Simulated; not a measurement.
# Molecular dynamics, with input and output: C3H5Cl3Si (part 1 of 2)

The run: molecular dynamics of C3H5Cl3Si, SMILES C=CC[Si](Cl)(Cl)Cl. Method and program: RKS revPBE/def2-SVP.

The geometry comes from this level: PBE0-D4/def2-TZVP. Figures and captions count atoms from 1; the log counts them from 0 in places.

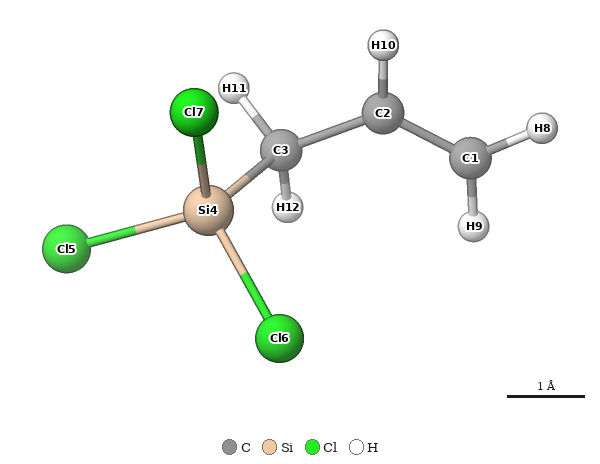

**Figure 1.** The starting structure (ball-and-stick view, seen at a tilt; atoms are numbered from 1 in the order of the input).

The input
```yaml
crystal:
  periodic: [false, false, false]
  atoms:
    - {symbol: C, position_ang: [0.688161, -0.471802, 1.913845]}
    - {symbol: C, position_ang: [0.934678, -0.302404, 0.622399]}
    - {symbol: C, position_ang: [-0.000523, -0.679330, -0.476507]}
    - {symbol: Si, position_ang: [-0.835993, 0.795422, -1.241674]}
    - {symbol: Cl, position_ang: [-1.979484, 0.200348, -2.821937]}
    - {symbol: Cl, position_ang: [-2.037192, 1.725477, 0.111495]}
    - {symbol: Cl, position_ang: [0.547667, 2.134579, -1.911376]}
    - {symbol: H, position_ang: [1.400508, -0.158702, 2.667341]}
    - {symbol: H, position_ang: [-0.232295, -0.928672, 2.263104]}
    - {symbol: H, position_ang: [1.865816, 0.167021, 0.315638]}
    - {symbol: H, position_ang: [0.520956, -1.196124, -1.289811]}
    - {symbol: H, position_ang: [-0.795500, -1.340913, -0.118615]}
basis:
  gaussian: {orbitals: def2-SVP}
hamiltonian: {xc: {name: revPBE}}
md: {timestep: 0.5 fs, n_steps: 20, ensemble: nvt_langevin, temperature: 1000, initial_velocities: maxwell_boltzmann, friction: 0.01, seed: 772}
```

Run on 4 threads of Arm Neoverse V2, 23 GiB of memory available, shared host.

Command:
```bash
dft run in.yaml --threads 4 --pin off --events-out ev --progress --plain --max-ram 11315MiB
```

Log
```
Functional definition: revPBE
  name "revPBE"
  cite "Zhang & Yang, Phys. Rev. Lett. 80, 890 (1998) doi:10.1103/PhysRevLett.80.890"
  cite "Perdew, Burke & Ernzerhof, Phys. Rev. Lett. 77, 3865 (1996) doi:10.1103/PhysRevLett.77.3865"
  parameter kappa = 1.245
  parameter beta = 0.06672455060314922
  exchange = pbe_x(kappa = kappa, mu = beta*pi^2/3)
  correlation = pbe_c(beta = beta)
1545 factors; their error is unknown
mean field evaluation 1: about -48606.4569 eV, gradient 5.9e1 eV
mean field evaluation 2: about -48591.9473 eV, gradient 9.1e1 eV
mean field evaluation 4: about -48615.7802 eV, gradient 5.8e0 eV
mean field evaluation 8: about -48615.8625 eV, gradient 1.9e-1 eV
mean field evaluation 16: about -48615.7611 eV, gradient 3.5e-4 eV
mean field -48615.76113806 eV, -1786.5962688771 hartree, gradient 5.1e-5 eV, S^2 0.000000; 0 other end points of the search recorded, 0 dependent functions left out
the calculation of the forces begins
reference -48615.76118191 eV, -1786.5962704889 hartree; 44, 44 occupied and 95, 95 virtual orbitals, 1545 factors
md step     0: t =     0.00 fs  T =   916.7 K  F+E_penalty+E_count = -48615.76113806 eV  E_kin = 1.421860 eV  (29 SCF iters)
these checks for a lower state are left out or cut short: starts, cluster_reference, orbital_swaps, neighbouring_geometries, increment
1545 factors; their error is unknown
mean field -48615.70483712 eV, -1786.5941998559 hartree, gradient 2.6e-5 eV, S^2 0.000000; 0 other end points of the search recorded, 0 dependent functions left out
[... from here on the field's lines of each further geometry are left out, up to the last ...]
md step     1: t =     0.50 fs  T =   902.6 K  F+E_penalty+E_count = -48615.70483712 eV  E_kin = 1.400109 eV  (31 SCF iters)
md step     2: t =     1.00 fs  T =   807.5 K  F+E_penalty+E_count = -48615.60963202 eV  E_kin = 1.252522 eV  (31 SCF iters)
md step     3: t =     1.50 fs  T =   778.5 K  F+E_penalty+E_count = -48615.49915039 eV  E_kin = 1.207569 eV  (31 SCF iters)
md step     4: t =     2.00 fs  T =   722.2 K  F+E_penalty+E_count = -48615.40323572 eV  E_kin = 1.120265 eV  (31 SCF iters)
md step     5: t =     2.50 fs  T =   750.2 K  F+E_penalty+E_count = -48615.34913001 eV  E_kin = 1.163645 eV  (31 SCF iters)
md step     6: t =     3.00 fs  T =   712.2 K  F+E_penalty+E_count = -48615.33765041 eV  E_kin = 1.104641 eV  (31 SCF iters)
md step     7: t =     3.50 fs  T =   775.8 K  F+E_penalty+E_count = -48615.35044380 eV  E_kin = 1.203426 eV  (31 SCF iters)
md step     8: t =     4.00 fs  T =   738.1 K  F+E_penalty+E_count = -48615.35284018 eV  E_kin = 1.144806 eV  (31 SCF iters)
md step     9: t =     4.50 fs  T =   739.6 K  F+E_penalty+E_count = -48615.32548687 eV  E_kin = 1.147144 eV  (31 SCF iters)
md step    10: t =     5.00 fs  T =   698.9 K  F+E_penalty+E_count = -48615.27420315 eV  E_kin = 1.084072 eV  (31 SCF iters)
md step    11: t =     5.50 fs  T =   676.6 K  F+E_penalty+E_count = -48615.21601098 eV  E_kin = 1.049551 eV  (31 SCF iters)
md step    12: t =     6.00 fs  T =   675.9 K  F+E_penalty+E_count = -48615.15527519 eV  E_kin = 1.048439 eV  (31 SCF iters)
md step    13: t =     6.50 fs  T =   601.7 K  F+E_penalty+E_count = -48615.09289088 eV  E_kin = 0.933337 eV  (32 SCF iters)
md step    14: t =     7.00 fs  T =   564.9 K  F+E_penalty+E_count = -48615.03617612 eV  E_kin = 0.876252 eV  (32 SCF iters)
md step    15: t =     7.50 fs  T =   547.4 K  F+E_penalty+E_count = -48614.98651933 eV  E_kin = 0.849125 eV  (32 SCF iters)
md step    16: t =     8.00 fs  T =   495.8 K  F+E_penalty+E_count = -48614.95549068 eV  E_kin = 0.769109 eV  (33 SCF iters)
md step    17: t =     8.50 fs  T =   468.3 K  F+E_penalty+E_count = -48614.95091227 eV  E_kin = 0.726392 eV  (33 SCF iters)
md step    18: t =     9.00 fs  T =   539.7 K  F+E_penalty+E_count = -48614.96586992 eV  E_kin = 0.837213 eV  (30 SCF iters)
md step    19: t =     9.50 fs  T =   571.4 K  F+E_penalty+E_count = -48614.99944954 eV  E_kin = 0.886318 eV  (33 SCF iters)
the calculation of the forces begins
reference -48615.03874643 eV, -1786.5697214744 hartree; 44, 44 occupied and 95, 95 virtual orbitals, 1545 factors
1545 factors; their error is unknown
mean field evaluation 192: about -48615.0386 eV, gradient 2.4e-1 eV
mean field -48615.03870302 eV, -1786.5697198793 hartree, gradient 1.5e-5 eV, S^2 0.000000; 1 other end points of the search recorded, 0 dependent functions left out
the calculation of the forces begins
reference -48615.03874643 eV, -1786.5697214744 hartree; 44, 44 occupied and 95, 95 virtual orbitals, 1545 factors
md step    20: t =    10.00 fs  T =   600.1 K  F+E_penalty+E_count = -48615.03870302 eV  E_kin = 0.930793 eV  (30 SCF iters)
```

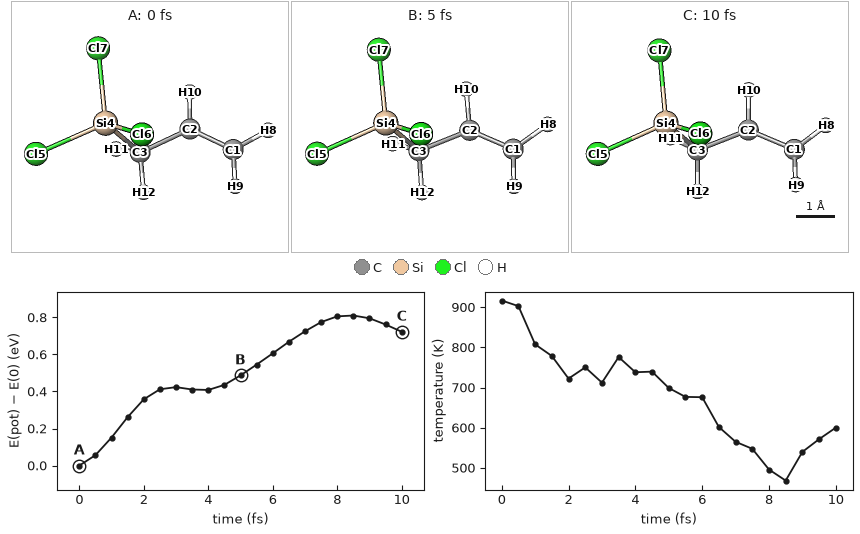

**Figure 2.** Frames of the molecular dynamics (ball-and-stick, seen at a tilt) above the curves, on which the letters mark them. The trajectory kept here has 21 frames over 10 fs. The temperature starts at 917 K, ranges from 468 to 917 K and averages 586 K over the second half. The potential energy ends 0.722 eV above its first value. After an unweighted best fit of the last frame on the first, the root-mean-square displacement is 0.18 Å, and H12 has moved furthest (0.30 Å).

```
Total energy: -48615.03874643 eV, -1786.5697214744 hartree
Atom 0 at     0.623224    -0.462758     1.969606 Å, force    -0.748562     0.272569    -2.749177 eV/Å
Atom 1 at     0.870452    -0.350219     0.611403 Å, force    -0.129086     0.923602     2.363945 eV/Å
Atom 2 at     0.015885    -0.670561    -0.550973 Å, force     1.494116    -3.036354    -0.736416 eV/Å
Atom 3 at    -0.804039     0.768675    -1.242337 Å, force    -1.147105    -0.345440    -0.057467 eV/Å
Atom 4 at    -1.980915     0.228540    -2.785767 Å, force    -0.730224    -0.504406    -1.238734 eV/Å
Atom 5 at    -1.999062     1.738414     0.027401 Å, force    -1.086496     0.819592     1.392783 eV/Å
Atom 6 at     0.552862     2.058792    -1.862035 Å, force     1.781091     1.581220    -0.865595 eV/Å
Atom 7 at     1.134327     0.161495     2.676676 Å, force     0.942295     0.270468     0.629862 eV/Å
Atom 8 at    -0.343732    -0.820606     2.297831 Å, force    -0.492436    -0.856332     0.376400 eV/Å
Atom 9 at     1.628654     0.380264     0.372873 Å, force     1.179668     0.205039    -0.248867 eV/Å
Atom 10 at     0.655435    -1.013292    -1.480414 Å, force    -0.657964     0.363700     1.278003 eV/Å
Atom 11 at    -0.615056    -1.560816    -0.333365 Å, force    -0.405297     0.306340    -0.144738 eV/Å
Dipole moment:     0.134296    -0.177568     0.082322 e Å
```

Trajectory as extended XYZ (Å, eV, eV/Å), 21 frames, from step=0 to step=20
```
12
Properties=species:S:1:pos:R:3:forces:R:3 step=0 time_fs=0.0 energy=-48615.76114 temperature=916.7
C     0.6882   -0.4718    1.9138   -0.0935  -0.0761   0.7640
C     0.9347   -0.3024    0.6224    0.0671  -0.0502  -0.7345
C    -0.0005   -0.6793   -0.4765    0.0994   0.0503   0.0553
Si   -0.8360    0.7954   -1.2417    0.0732  -0.1882   0.0382
Cl   -1.9795    0.2003   -2.8219   -0.4763  -0.2550  -0.6654
Cl   -2.0372    1.7255    0.1115   -0.5177   0.3946   0.5822
Cl    0.5477    2.1346   -1.9114    0.5824   0.5588  -0.2898
H     1.4005   -0.1587    2.6673    0.4105   0.1801   0.4720
H    -0.2323   -0.9287    2.2631   -0.5206  -0.2616   0.2372
H     1.8658    0.1670    0.3156    0.5315   0.2712  -0.1791
H     0.5210   -1.1961   -1.2898    0.2464  -0.2730  -0.4270
H    -0.7955   -1.3409   -0.1186   -0.4024  -0.3510   0.1467
12
Properties=species:S:1:pos:R:3:forces:R:3 step=1 time_fs=0.5 energy=-48615.70484 temperature=902.6
C     0.6877   -0.4710    1.9121   -0.7115  -0.2978   1.3056
C     0.9304   -0.3046    0.6254   -0.1404  -0.0675  -1.0877
C    -0.0005   -0.6761   -0.4804   -0.2402   0.3796   0.8013
Si   -0.8337    0.7947   -1.2419   -0.0485  -0.1997   0.0836
Cl   -1.9789    0.2024   -2.8195   -0.4919  -0.2739  -0.7071
Cl   -2.0350    1.7257    0.1071   -0.5522   0.4250   0.6254
Cl    0.5464    2.1303   -1.9082    0.6741   0.6341  -0.3342
H     1.3909   -0.1303    2.6649    0.3603   0.1147   0.4451
H    -0.2539   -0.9278    2.2662    0.0766  -0.0135   0.0500
H     1.8409    0.1773    0.3090    0.8707   0.4129  -0.2071
H     0.5079   -1.1724   -1.2787    0.7792  -0.7179  -1.1621
H    -0.7775   -1.3543   -0.1281   -0.5763  -0.3959   0.1873
12
Properties=species:S:1:pos:R:3:forces:R:3 step=2 time_fs=1.0 energy=-48615.60963 temperature=807.5
C     0.6868   -0.4705    1.9106   -1.2011  -0.4441   1.8467
C     0.9262   -0.3074    0.6279   -0.2790  -0.0527  -1.4161
C    -0.0003   -0.6728   -0.4845   -0.6542   0.6294   1.5970
Si   -0.8312    0.7936   -1.2423   -0.1784  -0.2015   0.1220
Cl   -1.9783    0.2040   -2.8173   -0.5048  -0.2909  -0.7446
Cl   -2.0326    1.7257    0.1028   -0.5833   0.4522   0.6644
Cl    0.5453    2.1261   -1.9052    0.7626   0.7059  -0.3769
H     1.3833   -0.1026    2.6633    0.2478   0.0177   0.3572
H    -0.2765   -0.9261    2.2690    0.6171   0.1948  -0.1098
H     1.8180    0.1888    0.3026    1.1319   0.5205  -0.2183
H     0.4971   -1.1510   -1.2693    1.3178  -1.1512  -1.9151
H    -0.7604   -1.3702   -0.1372   -0.6766  -0.3801   0.1935
12
Properties=species:S:1:pos:R:3:forces:R:3 step=3 time_fs=1.5 energy=-48615.49915 temperature=778.5
C     0.6854   -0.4701    1.9096   -1.5418  -0.5013   2.3237
C     0.9216   -0.3109    0.6298   -0.2407   0.0580  -1.7138
C    -0.0001   -0.6695   -0.4885   -1.0690   0.7632   2.3275
Si   -0.8287    0.7925   -1.2427   -0.3189  -0.2000   0.1537
Cl   -1.9780    0.2053   -2.8152   -0.5145  -0.3059  -0.7773
Cl   -2.0304    1.7258    0.0986   -0.6101   0.4765   0.6997
Cl    0.5443    2.1216   -1.9025    0.8518   0.7791  -0.4200
H     1.3764   -0.0763    2.6633    0.1075  -0.0980   0.2274
H    -0.2979   -0.9222    2.2710    1.0418   0.3362  -0.2256
H     1.7991    0.2023    0.2959    1.2212   0.5351  -0.1776
H     0.4904   -1.1311   -1.2632    1.7940  -1.5191  -2.5848
H    -0.7444   -1.3869   -0.1453   -0.7214  -0.3238   0.1671
12
Properties=species:S:1:pos:R:3:forces:R:3 step=4 time_fs=2.0 energy=-48615.40324 temperature=722.2
C     0.6838   -0.4696    1.9094   -1.7889  -0.5034   2.7363
C     0.9171   -0.3152    0.6316   -0.0337   0.2762  -2.0260
C    -0.0002   -0.6661   -0.4923   -1.3151   0.7031   2.7984
Si   -0.8260    0.7915   -1.2428   -0.4693  -0.1985   0.1704
Cl   -1.9780    0.2065   -2.8130   -0.5185  -0.3182  -0.8023
Cl   -2.0288    1.7259    0.0942   -0.6354   0.5001   0.7353
Cl    0.5434    2.1171   -1.8998    0.9434   0.8553  -0.4636
H     1.3692   -0.0501    2.6645   -0.0384  -0.2260   0.0814
H    -0.3175   -0.9179    2.2726    1.3864   0.4383  -0.3109
H     1.7847    0.2172    0.2878    1.1309   0.4428  -0.0693
H     0.4886   -1.1145   -1.2628    2.0855  -1.7105  -2.9761
H    -0.7291   -1.4031   -0.1528   -0.7469  -0.2593   0.1264
12
Properties=species:S:1:pos:R:3:forces:R:3 step=5 time_fs=2.5 energy=-48615.34913 temperature=750.2
C     0.6819   -0.4690    1.9096   -1.9485  -0.4522   3.0969
C     0.9127   -0.3202    0.6333    0.2937   0.5829  -2.3537
C    -0.0008   -0.6624   -0.4957   -1.3035   0.3156   2.8333
Si   -0.8235    0.7905   -1.2428   -0.6114  -0.1907   0.1666
Cl   -1.9780    0.2078   -2.8111   -0.5212  -0.3292  -0.8234
Cl   -2.0272    1.7263    0.0896   -0.6624   0.5245   0.7736
Cl    0.5429    2.1126   -1.8973    1.0289   0.9271  -0.5041
H     1.3613   -0.0238    2.6669   -0.1825  -0.3635  -0.0771
H    -0.3347   -0.9124    2.2734    1.6434   0.4972  -0.3641
H     1.7736    0.2341    0.2789    0.9117   0.2610   0.0898
H     0.4926   -1.1040   -1.2701    2.0734  -1.6267  -2.9025
H    -0.7155   -1.4207   -0.1610   -0.7218  -0.1462   0.0648
12
Properties=species:S:1:pos:R:3:forces:R:3 step=6 time_fs=3.0 energy=-48615.33765 temperature=712.2
C     0.6797   -0.4684    1.9106   -2.0102  -0.3452   3.2986
C     0.9076   -0.3250    0.6345    0.6826   0.9262  -2.6141
C    -0.0014   -0.6583   -0.4990   -1.0791  -0.3668   2.4735
Si   -0.8212    0.7893   -1.2429   -0.7458  -0.1731   0.1481
Cl   -1.9780    0.2092   -2.8093   -0.5262  -0.3404  -0.8454
Cl   -2.0256    1.7268    0.0850   -0.6879   0.5471   0.8112
Cl    0.5425    2.1082   -1.8949    1.1095   0.9961  -0.5420
H     1.3525    0.0012    2.6686   -0.2917  -0.4865  -0.2066
H    -0.3475   -0.9034    2.2715    1.7660   0.4894  -0.3603
H     1.7650    0.2519    0.2710    0.6348   0.0301   0.2631
H     0.5013   -1.0995   -1.2850    1.7848  -1.3086  -2.4078
H    -0.7041   -1.4397   -0.1700   -0.6367   0.0317  -0.0182
```
